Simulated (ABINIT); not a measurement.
# Atoms in CuAu₃

CuAu₃, cubic, space group Pm3̄m (No. 221), a = 3.981 Å. Cell and atoms were relaxed with PBEsol in ABINIT.

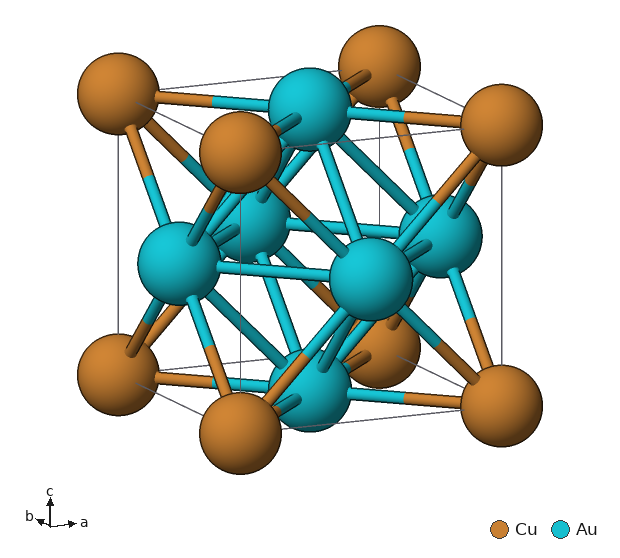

Thin lines mark the conventional cell.

Around each Cu lie twelve Au, at the corners of a regular cuboctahedron, 2.82 Å away. Around each Au lie eight Au and four Cu, at the corners of a regular cuboctahedron, 2.82 Å away.

The conventional cell holds 1 formula unit in 63.1 Å³, which makes a density of 17.22 g/cm³.

Run time: 1.8 min on 4 MPI ranks of AMD EPYC 9R45 (Zen 5), shared host (ABINIT, relax cell and atoms, PBEsol, CuAu3, 4 atoms, k-mesh 8×8×8, cutoff 544.2 eV).
